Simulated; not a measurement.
# BC5: from a guess to a relaxed structure, part 2 of 4

Aim: relax a trial structure of BC5 and see where it ends.

DFT PBE, scalar-relativistic, plane waves, PAW. The steps go on from the part before.

## 4. A loose first relaxation

Input file input.yaml:

```yaml
crystal:
  lattice:
    - [4.92883502, 0.0, 0.0]
    - [-2.46441751, 4.26849633, 0.0]
    - [0.0, 0.0, 4.54967223]
  atoms:
    - { symbol: B, position: [0.0, 0.0, 0.5] }
    - { symbol: C, position: [0.64758199, 0.0, 0.0] }
    - { symbol: C, position: [0.35241801, 0.35241801, 0.0] }
    - { symbol: C, position: [0.0, 0.64758199, 0.0] }
    - { symbol: C, position: [0.66666667, 0.33333333, 0.5] }
    - { symbol: C, position: [0.33333333, 0.66666667, 0.5] }
basis:
  ecutwfc: 420
kpoints:
  mp_grid: { grid: [6, 6, 4] }
hamiltonian:
  xc: pbe
scf:
  occupations: { method: gaussian, width: 0.1 }
  lower_state_search: "off"
output:
  forces: true
  stress: true
  eigenvalues: true
relax:
  adjacent_minimum: "off"
  f_tol: 0.04
  max_steps: 70
  cell: { stress_tol: 0.4 }
```

Launch:

```
> dft run input.yaml --threads 1 --pin off --max-ram 2560MiB --backend cpu --events-out ev --progress --plain --runs-dir out
```

The log of the run:

```text
Warning: RAYON_NUM_THREADS=1 ignored (pool sized by the plan → 1); use --threads N
Engine: dft, aarch64-unknown-linux-gnu
Pseudopotentials: kind: paw
Pseudopotential: B, paw, valence charge 3, recommended cutoff 420 eV (normal), B.paw
Pseudopotential: C, paw, valence charge 4, recommended cutoff 420 eV (normal), C.paw
Functional definition: PBE
  parameter kappa = 0.804
  parameter beta = 0.06672455060314922
  exchange = pbe_x(kappa = kappa, mu = beta*pi^2/3)
  correlation = pbe_c(beta = beta)
Crystal: 6 atoms, lattice volume = 95.719 Å³
Basis set: ecut = 420 eV, 1869 PW (Γ), exchange–correlation on 72×72×64 points (8 copies of the dense FFT grid, shifted against one another)
Bands: 18, of which v1, the nominal top of the filled ones, is band 12 counted from 1 (11 counted from 0)
Symmetry: 12 space group operations
Space group: P-62m (ITA 189), of the structure as read, at distance tolerance 4.6e-5 Å
k-points: 21 of 144 (time reversal used)
Non-local potential: B, projectors of the file, l = 0: 2, l = 1: 2, l = 2: 1
Non-local potential: C, projectors of the file, l = 0: 2, l = 1: 2, l = 2: 1
PAW form: soft (Blöchl's): semilocal exchange-correlation on the pseudo side does not see the compensation charge
PAW one-centre angular grid: B, 110 points (default); XC on 64 Gauss nodes
PAW one-centre angular grid: C, 110 points (default); XC on 64 Gauss nodes
Initial density: superposition of atomic densities (neutral atoms: chi_scale 0, normalization atom), corrected by the library's trained network
Initial wavefunctions: pseudopotential atomic-orbital guess
Functional: x = pbe(κ = 0.804, μ = 0.2195149727645171), c = pbe(β = 0.06672455060314922)
SCF iter   1: F=—  HF=-1377.604179 eV  |F-HF|=—  |Δ(HF+E_count)|=         —  Δρ=3.26e-3  dr2=2.58e-2  ethr=1.77e-3  ⟨swp⟩=5.0  Hψ=1468  notcnv=0
preconditioner: auto → Kerker (q_TF=auto, 2.151 Å⁻¹)  [metal: Δε(μ)=0.002 eV  Ē_g=5.991 eV  σ=0.100 eV  W_gap=0.01  n_scr=20 (ndim 8)  ℏωp=18.2 eV  f_vac=0.000  D(μ)=4.40/eV (n_scr^D=28)]
SCF iter   2: F=—  HF=-1377.597776 eV  |F-HF|=—  |Δ(HF+E_count)|=   6.40e-3  Δρ=1.44e-3  dr2=4.19e-3  ethr=1.12e-4  ⟨swp⟩=1.1  Hψ=549  notcnv=0
SCF iter   3: F=—  HF=-1377.597686 eV  |F-HF|=—  |Δ(HF+E_count)|=   8.95e-5  Δρ=4.64e-4  dr2=3.94e-4  ethr=1.82e-5  ⟨swp⟩=2.4  Hψ=462  notcnv=0
SCF iter   4: F=—  HF=-1377.597714 eV  |F-HF|=—  |Δ(HF+E_count)|=   2.74e-5  Δρ=1.25e-4  dr2=1.52e-5  ethr=1.71e-6  ⟨swp⟩=2.8  Hψ=604  notcnv=0
SCF iter   5: F=—  HF=-1377.597760 eV  |F-HF|=—  |Δ(HF+E_count)|=   4.58e-5  Δρ=1.82e-5  dr2=2.34e-7  ethr=6.59e-8  ⟨swp⟩=2.5  Hψ=590  notcnv=0
SCF iter   6: F=-1377.597760 eV  HF=-1377.597760 eV  |F-HF|=7.86e-9  |Δ(HF+E_count)|=   2.79e-7  Δρ=3.51e-6  dr2=1.10e-8  ethr=4.35e-10  ⟨swp⟩=6.1  Hψ=1441  notcnv=0
SCF 1 converged in 6 iterations: F = -1377.597760 eV  dr2 = 1.10e-8
relax step   1: F+E_penalty+E_count = -1377.59775985 eV  Δ(F+E_penalty+E_count) = +0.000e0 eV  max|allowed force component| = 2.531e-1 eV/Å  Δτ_max = 0.0000 Å  P = -25.275 GPa  Ω = 95.719 Å³  (6 SCF iters, dr2 threshold 1.00e-7 eV, accepted)
[... from here on, the SCF cycles and remarks between the steps are left out ...]
relax step   2: F+E_penalty+E_count = -1379.79620287 eV  Δ(F+E_penalty+E_count) = -2.198e0 eV  max|allowed force component| = 2.311e-1 eV/Å  Δτ_max = 0.0154 Å  P = -28.198 GPa  Ω = 82.714 Å³  energy of the carried Pulay correction = +2.322e-2 eV  (6 SCF iters, dr2 threshold 6.00e-7 eV, accepted)
relax step   3: F+E_penalty+E_count = -1382.01763050 eV  Δ(F+E_penalty+E_count) = -2.221e0 eV  max|allowed force component| = 2.137e-1 eV/Å  Δτ_max = 0.0145 Å  P = -30.679 GPa  Ω = 70.873 Å³  energy of the carried Pulay correction = +4.753e-2 eV  (6 SCF iters, dr2 threshold 6.00e-7 eV, accepted)
relax step   4: F+E_penalty+E_count = -1384.05454158 eV  Δ(F+E_penalty+E_count) = -2.037e0 eV  max|allowed force component| = 2.194e-1 eV/Å  Δτ_max = 0.0113 Å  P = -30.120 GPa  Ω = 60.416 Å³  energy of the carried Pulay correction = +7.206e-2 eV  (6 SCF iters, dr2 threshold 6.00e-7 eV, accepted)
relax step   5: F+E_penalty+E_count = -1385.66174681 eV  Δ(F+E_penalty+E_count) = -1.607e0 eV  max|allowed force component| = 2.586e-1 eV/Å  Δτ_max = 0.0133 Å  P = -25.559 GPa  Ω = 51.922 Å³  energy of the carried Pulay correction = +9.450e-2 eV  (6 SCF iters, dr2 threshold 6.00e-7 eV, accepted)
relax step   6: F+E_penalty+E_count = -1386.75427508 eV  Δ(F+E_penalty+E_count) = -1.093e0 eV  max|allowed force component| = 1.485e-1 eV/Å  Δτ_max = 0.0187 Å  P = -16.821 GPa  Ω = 45.338 Å³  energy of the carried Pulay correction = +1.136e-1 eV  (6 SCF iters, dr2 threshold 6.00e-7 eV, accepted)
relax step   7: F+E_penalty+E_count = -1387.09989436 eV  Δ(F+E_penalty+E_count) = -3.456e-1 eV  max|allowed force component| = 9.478e-2 eV/Å  Δτ_max = 0.0114 Å  P = +3.604 GPa  Ω = 39.647 Å³  energy of the carried Pulay correction = +1.315e-1 eV  (6 SCF iters, dr2 threshold 6.00e-7 eV, accepted)
relax step   8: F+E_penalty+E_count = -1387.10633059 eV  Δ(F+E_penalty+E_count) = -6.436e-3 eV  max|allowed force component| = 6.088e-2 eV/Å  Δτ_max = 0.0094 Å  P = -0.492 GPa  Ω = 40.487 Å³  energy of the carried Pulay correction = +1.288e-1 eV  (6 SCF iters, dr2 threshold 6.00e-7 eV, accepted)
relax step   9: F+E_penalty+E_count = -1387.10888043 eV  Δ(F+E_penalty+E_count) = -2.550e-3 eV  max|allowed force component| = 6.800e-2 eV/Å  Δτ_max = 0.0141 Å  P = -0.421 GPa  Ω = 40.429 Å³  energy of the carried Pulay correction = +1.290e-1 eV  (6 SCF iters, dr2 threshold 6.00e-7 eV, accepted)
relax step  10: F+E_penalty+E_count = -1387.18194731 eV  Δ(F+E_penalty+E_count) = -7.307e-2 eV  max|allowed force component| = 5.579e-1 eV/Å  Δτ_max = 0.1279 Å  P = +0.205 GPa  Ω = 39.805 Å³  energy of the carried Pulay correction = +1.310e-1 eV  (6 SCF iters, dr2 threshold 6.00e-7 eV, accepted)
relax step  11: F+E_penalty+E_count = -1387.58296312 eV  Δ(F+E_penalty+E_count) = -4.010e-1 eV  max|allowed force component| = 1.816e0 eV/Å  Δτ_max = 0.1522 Å  P = +1.122 GPa  Ω = 39.251 Å³  energy of the carried Pulay correction = +1.328e-1 eV  (6 SCF iters, dr2 threshold 6.00e-7 eV, accepted)
relax step  12: F+E_penalty+E_count = -1388.84144783 eV  Δ(F+E_penalty+E_count) = -1.258e0 eV  max|allowed force component| = 2.766e0 eV/Å  Δτ_max = 0.1950 Å  P = +4.752 GPa  Ω = 39.778 Å³  energy of the carried Pulay correction = +1.311e-1 eV  (6 SCF iters, dr2 threshold 6.00e-7 eV, accepted)
relax step  13: F+E_penalty+E_count = -1389.15947398 eV  Δ(F+E_penalty+E_count) = -3.180e-1 eV  max|allowed force component| = 4.383e0 eV/Å  Δτ_max = 0.1956 Å  P = +29.062 GPa  Ω = 40.420 Å³  energy of the carried Pulay correction = +1.290e-1 eV  (7 SCF iters, dr2 threshold 6.00e-7 eV, accepted)
relax step  14: F+E_penalty+E_count = -1389.49097850 eV  Δ(F+E_penalty+E_count) = -3.315e-1 eV  max|allowed force component| = 1.676e0 eV/Å  Δτ_max = 0.0844 Å  P = +0.315 GPa  Ω = 43.016 Å³  energy of the carried Pulay correction = +1.208e-1 eV  (6 SCF iters, dr2 threshold 6.00e-7 eV, accepted)
relax step  15: F+E_penalty+E_count = -1389.71061358 eV  Δ(F+E_penalty+E_count) = -2.196e-1 eV  max|allowed force component| = 1.051e-2 eV/Å  Δτ_max = 0.0610 Å  P = -0.391 GPa  Ω = 46.203 Å³  energy of the carried Pulay correction = +1.110e-1 eV  (6 SCF iters, dr2 threshold 6.00e-7 eV, accepted)
relax step  16: F+E_penalty+E_count = -1389.83279279 eV  Δ(F+E_penalty+E_count) = -1.222e-1 eV  max|allowed force component| = 8.516e-1 eV/Å  Δτ_max = 0.0021 Å  P = +3.029 GPa  Ω = 47.042 Å³  energy of the carried Pulay correction = +1.085e-1 eV  (6 SCF iters, dr2 threshold 6.00e-7 eV, accepted)
relax step  17: F+E_penalty+E_count = -1389.95847373 eV  Δ(F+E_penalty+E_count) = -1.257e-1 eV  max|allowed force component| = 1.648e-1 eV/Å  Δτ_max = 0.0285 Å  P = +3.909 GPa  Ω = 47.578 Å³  energy of the carried Pulay correction = +1.069e-1 eV  (7 SCF iters, dr2 threshold 6.00e-7 eV, accepted)
relax step  18: F+E_penalty+E_count = -1390.04152445 eV  Δ(F+E_penalty+E_count) = -8.305e-2 eV  max|allowed force component| = 7.687e-2 eV/Å  Δτ_max = 0.0021 Å  P = +2.269 GPa  Ω = 49.548 Å³  energy of the carried Pulay correction = +1.012e-1 eV  (8 SCF iters, dr2 threshold 6.00e-7 eV, accepted)
relax step  19: F+E_penalty+E_count = -1390.12630922 eV  Δ(F+E_penalty+E_count) = -8.478e-2 eV  max|allowed force component| = 1.018e-1 eV/Å  Δτ_max = 0.0048 Å  P = +1.805 GPa  Ω = 51.219 Å³  energy of the carried Pulay correction = +9.647e-2 eV  (7 SCF iters, dr2 threshold 6.00e-7 eV, accepted)
relax step  20: F+E_penalty+E_count = -1390.18401794 eV  Δ(F+E_penalty+E_count) = -5.771e-2 eV  max|allowed force component| = 1.090e-1 eV/Å  Δτ_max = 0.0084 Å  P = +2.112 GPa  Ω = 52.608 Å³  energy of the carried Pulay correction = +9.259e-2 eV  (10 SCF iters, dr2 threshold 6.00e-7 eV, accepted)
relax step  21: F+E_penalty+E_count = -1390.20075458 eV  Δ(F+E_penalty+E_count) = -1.674e-2 eV  max|allowed force component| = 4.259e-2 eV/Å  Δτ_max = 0.0045 Å  P = +1.156 GPa  Ω = 53.637 Å³  energy of the carried Pulay correction = +8.977e-2 eV  (7 SCF iters, dr2 threshold 6.00e-7 eV, accepted)
relax step  22: F+E_penalty+E_count = -1390.20419378 eV  Δ(F+E_penalty+E_count) = -3.439e-3 eV  max|allowed force component| = 5.619e-2 eV/Å  Δτ_max = 0.0023 Å  P = +0.517 GPa  Ω = 54.919 Å³  energy of the carried Pulay correction = +8.630e-2 eV  (6 SCF iters, dr2 threshold 6.00e-7 eV, accepted)
relax step  23: F+E_penalty+E_count = -1390.20464689 eV  Δ(F+E_penalty+E_count) = -4.531e-4 eV  max|allowed force component| = 1.081e-3 eV/Å  Δτ_max = 0.0008 Å  P = +0.144 GPa  Ω = 54.960 Å³  energy of the carried Pulay correction = +8.619e-2 eV  (6 SCF iters, dr2 threshold 6.00e-7 eV, accepted)
relax step  24: F+E_penalty+E_count = -1390.30322918 eV  Δ(F+E_penalty+E_count) = -9.858e-2 eV  max|allowed force component| = 1.421e-2 eV/Å  Δτ_max = 0.0000 Å  P = +1.286 GPa  Ω = 54.960 Å³  stress off target by 4.31e0 GPa  SCF on the basis re-selected at this cell (its energy is not comparable with the rows above)  (6 SCF iters)
relax step  25: F+E_penalty+E_count = -1390.34249427 eV  Δ(F+E_penalty+E_count) = -3.927e-2 eV  max|allowed force component| = 5.962e-2 eV/Å  Δτ_max = 0.0022 Å  P = +0.638 GPa  Ω = 57.005 Å³  energy of the carried Pulay correction = -6.262e-3 eV  (7 SCF iters, dr2 threshold 6.00e-7 eV, accepted)
relax step  26: F+E_penalty+E_count = -1390.35457513 eV  Δ(F+E_penalty+E_count) = -1.208e-2 eV  max|allowed force component| = 3.433e-2 eV/Å  Δτ_max = 0.0000 Å  P = +0.222 GPa  Ω = 59.047 Å³  energy of the carried Pulay correction = -1.233e-2 eV  (7 SCF iters, dr2 threshold 6.00e-7 eV, accepted)
relax step  27: F+E_penalty+E_count = -1390.35376614 eV  Δ(F+E_penalty+E_count) = +8.090e-4 eV  max|allowed force component| = 7.490e-3 eV/Å  Δτ_max = 0.0016 Å  P = +0.007 GPa  Ω = 59.600 Å³  energy of the carried Pulay correction = -1.386e-2 eV  (6 SCF iters, dr2 threshold 4.24e-7 eV, accepted)
relax step  28: F+E_penalty+E_count = -1390.38181182 eV  Δ(F+E_penalty+E_count) = -2.805e-2 eV  max|allowed force component| = 1.348e-2 eV/Å  Δτ_max = 0.0000 Å  P = +0.507 GPa  Ω = 59.600 Å³  stress off target by 1.13e0 GPa  SCF on the basis re-selected at this cell (its energy is not comparable with the rows above)  (6 SCF iters)
relax step  29: F+E_penalty+E_count = -1390.38424193 eV  Δ(F+E_penalty+E_count) = -2.430e-3 eV  max|allowed force component| = 1.372e-2 eV/Å  Δτ_max = 0.0022 Å  P = +0.259 GPa  Ω = 61.031 Å³  energy of the carried Pulay correction = -4.045e-3 eV  (6 SCF iters, dr2 threshold 6.00e-7 eV, accepted)
relax step  30: F+E_penalty+E_count = -1390.38260470 eV  Δ(F+E_penalty+E_count) = +1.637e-3 eV  max|allowed force component| = 1.655e-3 eV/Å  Δτ_max = 0.0011 Å  P = +0.039 GPa  Ω = 61.956 Å³  energy of the carried Pulay correction = -6.955e-3 eV  (6 SCF iters, dr2 threshold 4.74e-7 eV, accepted)
relax step  31: F+E_penalty+E_count = -1390.39069641 eV  Δ(F+E_penalty+E_count) = -8.092e-3 eV  max|allowed force component| = 7.501e-4 eV/Å  Δτ_max = 0.0000 Å  P = +0.082 GPa  Ω = 61.956 Å³  stress off target by 2.43e-1 GPa  SCF on the basis re-selected at this cell (its energy is not comparable with the rows above)  (6 SCF iters)
basis re-selected at this cell: Δ(F+E_penalty+E_count) = -8.092e-3 eV, ΔP = +0.043 GPa vs the last step (what re-selecting the basis moved, of the pressure what is left beyond the Pulay correction that the steps carried, after the strain that the cell walked since its last selection, with what the two solves' SCF thresholds leave and, on support functions, any second-order correction that the steps lacked; it is no measure of the basis error at this ecutwfc). This SCF's stress stands 2.43e-1 GPa from its target on what of the cell is left free (relax.cell.stress_tol is 4.00e-1 GPa) and its largest allowed force component is 7.50e-4 eV/Å (relax.f_tol is 4.00e-2 eV/Å): within both
SCF converged after 6 iterations
Free energy (F): -1390.390696 eV
Harris-Foulkes:  -1390.390696 eV  (|F-HF|=1.41e-11)
Internal energy: -1390.352275 eV  (E = F + TS)
E sigma→0 (E₀):  -1390.371486 eV
Entropy (-TS):   -0.038421 eV (-6.403 meV/atom)
Fermi energy:    5.606859 eV
--- Per-component energies (eV) ---
  E_band       = -40.285902
  E_kinetic    = 456.456281
  E_local      = -671.388083  (includes V_loc(G=0)·N_el)
  E_nonlocal   = 153.140647
  E_hartree    = 185.648564
  E_xc         = -261.821168
  E_vxc        = -321.602988  (∫ρ·V_xc dr)
  E_paw        = -568.531907  (= ΣΔE_a)
  E_vpaw       = -28.188912  (= ΣTr[D̂ρ^β])
  E_aug_tail   = 0.000018  (compensation charges beyond the density's cutoff)
  E_ewald      = -683.856627
  E_smearing   = -0.038421  (= −TS)
  E_closure    = -0.000000  (closes the sum)
  Σ components = -1390.390696   (vs F -1390.390696, Δ=0.00e0)
--- Forces (eV/Å), atoms counted from 1 ---
  atom   1  B      0.00000000     0.00000000    -0.00000000
  atom   2  C      0.00075006     0.00000000    -0.00000000
  atom   3  C     -0.00037503    -0.00064957     0.00000000
  atom   4  C     -0.00037503     0.00064957    -0.00000000
  atom   5  C     -0.00000000    -0.00000000    -0.00000000
  atom   6  C     -0.00000000     0.00000000     0.00000000
  max |Σ_I F_I| component: 4.96e-15 eV/Å
--- Stress (GPa, compression-positive) ---
        0.001927       0.000000      -0.000000
        0.000000       0.001927      -0.000000
       -0.000000      -0.000000       0.243353
  P = ⅓ Tr σ = 0.0824 GPa (0.824 kbar)
--- Band table (eV; the first three rows and the last of 21) ---
  k-point 0: bands = ["-14.3360", "-10.4528", "-2.2685", "-1.8849", "-0.1550", "-0.1550", "1.2664", "1.8234", "1.8234", "3.1801", "3.1801", "3.3208", "4.5839", "4.5839", "8.1512", "9.2841", "9.4926", "9.9246"]
  k-point 1: bands = ["-14.3337", "-10.4650", "-2.3400", "-1.5864", "-0.1536", "-0.1536", "0.8986", "1.8250", "1.8250", "3.1772", "3.1772", "3.3223", "4.5758", "4.5758", "8.2618", "9.1252", "9.6625", "9.9461"]
  k-point 2: bands = ["-14.3313", "-10.4771", "-2.3765", "-1.2409", "-0.1523", "-0.1523", "0.4603", "1.8261", "1.8261", "3.1741", "3.1741", "3.3237", "4.5678", "4.5678", "8.3512", "9.0337", "9.7649", "9.9685"]
  k-point 20: bands = ["-13.5165", "-6.5491", "-6.5491", "-4.7357", "-4.7357", "-4.3083", "0.6442", "4.4770", "4.7619", "4.7619", "5.7878", "5.7878", "6.5842", "6.8122", "6.8122", "7.3642", "7.3642", "9.4317"]
--- Relaxed structure (28 steps of the walk, 28 accepted, 3 SCFs on fresh bases) ---
  F+E_penalty+E_count = -1390.39069641 eV   max|allowed force component| = 7.501e-4 eV/Å   (the final SCF, on the basis selected at the relaxed cell)
  cell:  # Å, volume = 61.9555 Å³
    - [3.3424095809718772, -1.9886953565924435e-32, -7.81042503810814e-18]
    - [-1.6712047904859386, 2.8946116069741463, 3.905212519054082e-18]
    - [-7.209588836119854e-18, 1.2987648698053018e-32, 6.403687195618138]
  atoms:
    - { symbol: B, position: [4.432830228918149e-19, -9.90636822381823e-19, 0.4999999999999999] }
    - { symbol: C, position: [0.7582747099123232, -9.906368223816917e-19, -2.218922885263253e-18] }
    - { symbol: C, position: [0.2417252900876768, 0.24172529008767685, 1.1094614426317493e-18] }
    - { symbol: C, position: [1.1102230246251565e-16, 0.7582747099123234, 1.1094614426317465e-18] }
    - { symbol: C, position: [0.6666666666666665, 0.3333333333333333, 0.4999999999999999] }
    - { symbol: C, position: [0.3333333333333333, 0.6666666666666666, 0.4999999999999999] }
```

It took 90 s on 1 thread of Arm Neoverse V2, shared host; peak memory 0.36 GiB.

The steps of the relaxation:

| step | E - E(step 1) (eV/cell) | largest force component (eV/Å) | pressure (GPa) | volume (Å³) |
| --- | --- | --- | --- | --- |
| 1 | 0.0000 | 0.2531 | -25.28 | 95.72 |
| 2 | -2.1984 | 0.2311 | -28.20 | 82.71 |
| 3 | -4.4199 | 0.2137 | -30.68 | 70.87 |
| 4 | -6.4568 | 0.2194 | -30.12 | 60.42 |
| 5 | -8.0640 | 0.2586 | -25.56 | 51.92 |
| 6 | -9.1565 | 0.1485 | -16.82 | 45.34 |
| 7 | -9.5021 | 0.0948 | 3.60 | 39.65 |
| 8 | -9.5086 | 0.0609 | -0.49 | 40.49 |
| 9 | -9.5111 | 0.0680 | -0.42 | 40.43 |
| 10 | -9.5842 | 0.5579 | 0.20 | 39.80 |
| 11 | -9.9852 | 1.8158 | 1.12 | 39.25 |
| 12 | -11.2437 | 2.7662 | 4.75 | 39.78 |
| 13 | -11.5617 | 4.3827 | 29.06 | 40.42 |
| 14 | -11.8932 | 1.6764 | 0.32 | 43.02 |
| 15 | -12.1129 | 0.0105 | -0.39 | 46.20 |
| 16 | -12.2350 | 0.8516 | 3.03 | 47.04 |
| 17 | -12.3607 | 0.1648 | 3.91 | 47.58 |
| 18 | -12.4438 | 0.0769 | 2.27 | 49.55 |
| 19 | -12.5285 | 0.1018 | 1.80 | 51.22 |
| 20 | -12.5863 | 0.1090 | 2.11 | 52.61 |
| 21 | -12.6030 | 0.0426 | 1.16 | 53.64 |
| 22 | -12.6064 | 0.0562 | 0.52 | 54.92 |
| 23 | -12.6069 | 0.0011 | 0.14 | 54.96 |
| 24 | -12.7055 | 0.0142 | 1.29 | 54.96 |
| 25 | -12.7447 | 0.0596 | 0.64 | 57.01 |
| 26 | -12.7568 | 0.0343 | 0.22 | 59.05 |
| 27 | -12.7560 | 0.0075 | 0.01 | 59.60 |
| 28 | -12.7841 | 0.0135 | 0.51 | 59.60 |
| 29 | -12.7865 | 0.0137 | 0.26 | 61.03 |
| 30 | -12.7848 | 0.0017 | 0.04 | 61.96 |
| 31 | -12.7929 | 0.0008 | 0.08 | 61.96 |

Step 1 is the start. Steps 24, 28, 31 each repeat the geometry before them on a plane-wave basis chosen anew, so the energy can jump there without any move. The walk judges its steps with a correction for the finite basis (Pulay term) that this column leaves out, so accepted steps can climb here and lower ones be refused.

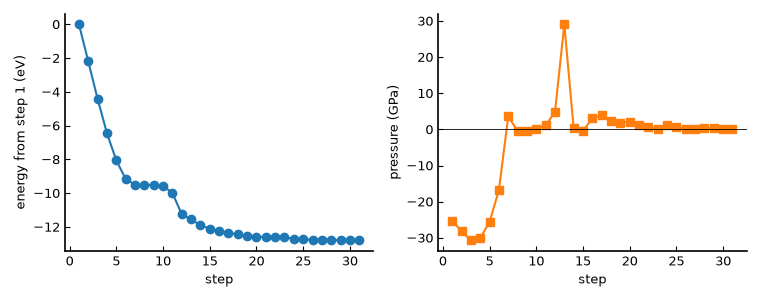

Energy and pressure along the relaxation.

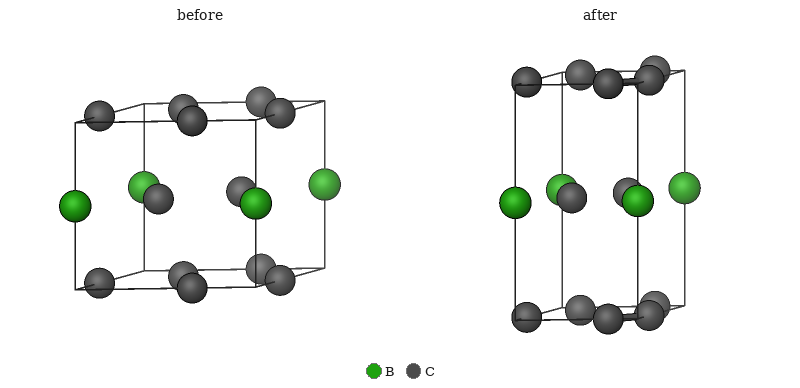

Before and after, at one scale.

|  | before | after | change |
| --- | --- | --- | --- |
| a (Å) | 4.929 | 3.342 | -32.2 % |
| b (Å) | 4.929 | 3.342 | -32.2 % |
| c (Å) | 4.550 | 6.404 | +40.8 % |
| volume (Å³/atom) | 15.95 | 10.33 | -35.3 % |
| shortest distance (Å) | 2.768 | 1.399 | -49.4 % |
| space group (0.01 Å) | P-62m | P-62m | same |

Forces and stress were held to the start's 12 operations: a distortion of lower symmetry was not tested.

## 5. Spin check on a coarse mesh

Input file input.yaml:

```yaml
crystal:
  lattice:
    - [3.342409581, 0.0, 0.0]
    - [-1.6712047905, 2.894611607, 0.0]
    - [0.0, 0.0, 6.4036871956]
  atoms:
    - { symbol: B, position: [0.0, 0.0, 0.5] }
    - { symbol: C, position: [0.7582747099, 0.0, 0.0], spin: 1.0 }
    - { symbol: C, position: [0.2417252901, 0.2417252901, 0.0], spin: 1.0 }
    - { symbol: C, position: [0.0, 0.7582747099, 0.0], spin: 1.0 }
    - { symbol: C, position: [0.6666666667, 0.3333333333, 0.5], spin: 1.0 }
    - { symbol: C, position: [0.3333333333, 0.6666666667, 0.5], spin: 1.0 }
basis:
  ecutwfc: 420
kpoints:
  mp_grid: { grid: [6, 6, 4] }
hamiltonian:
  xc: pbe
scf:
  occupations: { method: gaussian, width: 0.1 }
  lower_state_search: "off"
output:
  forces: true
  stress: true
  eigenvalues: true
  populations: true
magnetization:
  spin_polarized: true
```

Launch:

```
> dft run input.yaml --threads 1 --pin off --max-ram 2560MiB --backend cpu --events-out ev --progress --plain --runs-dir out
```

The log of the run, cut to the lines that bear on the results:

```text
[...]
SCF converged after 19 iterations
Magnetization: 0.7047 μB (11.8523 up, 11.1477 down)
Absolute magnetization: 0.7147 μB (∫|ρ↑−ρ↓|, with the PAW one-centre terms)
Spin contamination: 0.0267 ħ² per cell (⟨S²⟩ above its minimum at these occupations)
[...]
--- Löwdin populations: 6 sites ---
  site symbol       q [e]    m [muB]
     0      B      2.8267     0.0623
     1      C      3.9039     0.1781
     2      C      3.9039     0.1781
     3      C      3.9039     0.1781
     4      C      4.0964     0.0457
     5      C      4.0964     0.0457
  spilling = 0.011691 (of n_electrons = 23.000000)
```

Run time: 8.3 s. Hardware: 1 thread of Arm Neoverse V2, shared host; peak memory 0.32 GiB.

Per atom:

| atom | moment in the atom's sphere (μB) | Löwdin electrons |
| --- | --- | --- |
| B1 | 0.04 | 2.83 |
| C2 | 0.09 | 3.90 |
| C3 | 0.09 | 3.90 |
| C4 | 0.09 | 3.90 |
| C5 | 0.04 | 4.10 |
| C6 | 0.04 | 4.10 |

The Löwdin counts miss 0.27 of the 23 electrons, which the atomic orbitals do not span, so they are no charges.

The same cell is solved with trial moments on C. The largest site moment that stays is 0.09 μB and the cell's total 0.70 μB. The workflow keeps spin only above 0.25 μB on a site, so the next run goes without spin, although a moment survived, so a magnetic state may lie a little lower.

[end of part 2 of 4]
